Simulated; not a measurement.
# Neighbours in GaNi₃, shell by shell

GaNi₃, cubic, space group Pm3̄m (No. 221); a = 3.529 Å. Cell and atoms were relaxed with PBEsol.

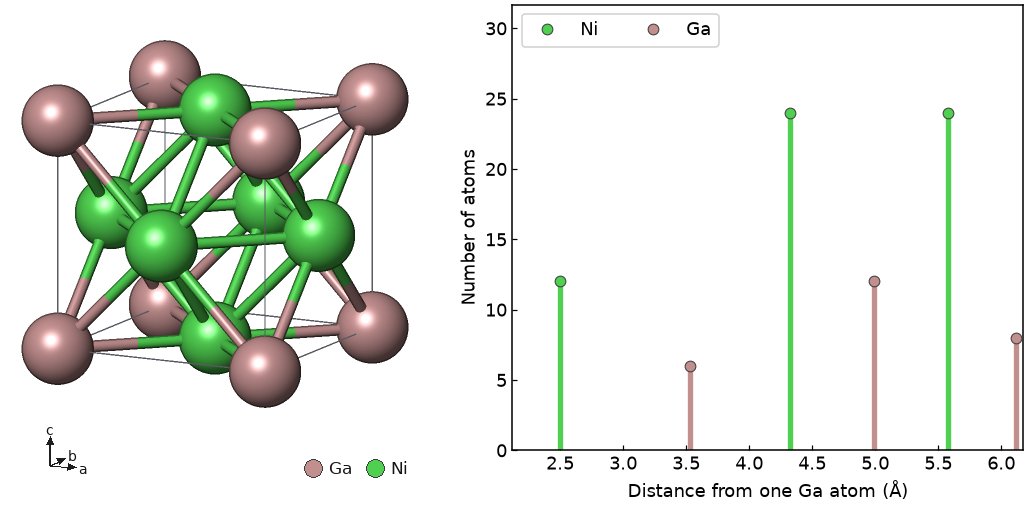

Counting outward from one Ga, the atoms come in shells: 12 Ni at 2.50 Å, 6 Ga at 3.53 Å, 24 Ni at 4.32 Å and 12 Ga at 4.99 Å. A pair distribution function has its peaks at these distances, each broadened by the atoms' motion. The nearest other Ga atoms lie 3.53 Å away, 1.41 times as far as the first shell.

```
distance (Å)  element  atoms
       2.496       Ni     12
       3.529       Ga      6
       4.323       Ni     24
       4.991       Ga     12
       5.580       Ni     24
       6.113       Ga      8
```

The structure is taken as given: this run doesn't tell whether it is the form that the compound takes at room conditions.

The run (cell relaxation, PBEsol, spin-polarised, GaNi3, 4 atoms, k-mesh 11×11×11, cutoff 420 eV) took 54 s on 1 thread of Arm Neoverse V1, shared host.
